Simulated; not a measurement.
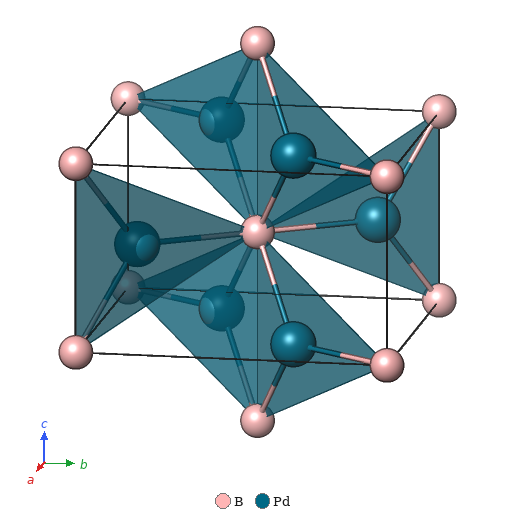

An orthographic polyhedral view of the structure, slightly off an axis. One conventional unit cell is framed, with atoms on its boundary repeated. Some neighbours outside the box are added. Cell: a = 4.71 Å, b = 5.14 Å, c = 3.15 Å, α = 90.00°, β = 90.00°, γ = 90.00°.

The initial geometry was a structure as deposited in the Crystallography Open Database. Earlier steps of the study, as a rule a relaxation of our own, may have changed the cell and positions, so they can lie some per cent off the listed ones. A calculation with the program used it as input.

What is this?

The material is BPd$_{2}$. It is primitive orthorhombic, space group Pnnm (No. 58). The cell has 6 atoms, namely 2 B, 4 Pd. Each B has six Pd in an octahedral arrangement at about 2.1 Å. Each Pd atom is coordinated by three B at about 2.1 Å. Not all metal-metal contacts are counted. The bonds build a three-dimensional framework.

Method: DFT r2SCAN, scalar-relativistic, plane waves, PAW; plane-wave cutoff 500 eV, k-point mesh 8×8×12, Gaussian smearing of 0.1 eV, no spin polarisation.

Predict the gap.

A metal: bands cross the Fermi level.

List the Bader charges.

B +0.21 e; Pd -0.10 e.

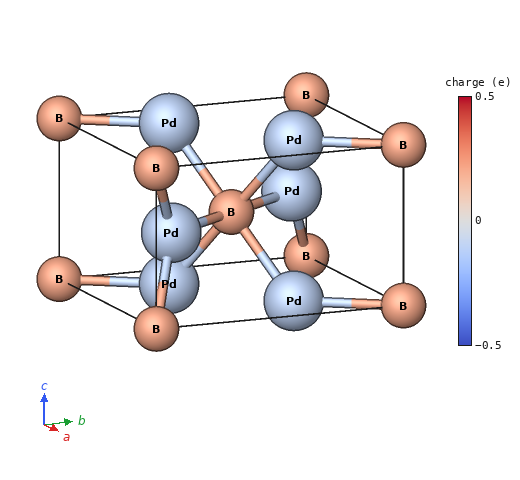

The atoms coloured by those charges. The run's cell of 6 atoms is drawn.

Can this geometry be taken as optimised?

Yes. All forces vanish to within 0.01 eV/Å. The pressure is 0.0 GPa, close to zero.

The r2SCAN single point behind this (6 atoms in its input) took 5.7 min of wall time on one thread of Arm Neoverse V1, with a peak memory of 1.6 GiB. The command was `dft run input.yaml --threads 1 --pin off --max-ram 2560MiB --backend cpu --events-out ev --progress --plain --runs-dir out`. The host was shared with other jobs. The program was a development build.
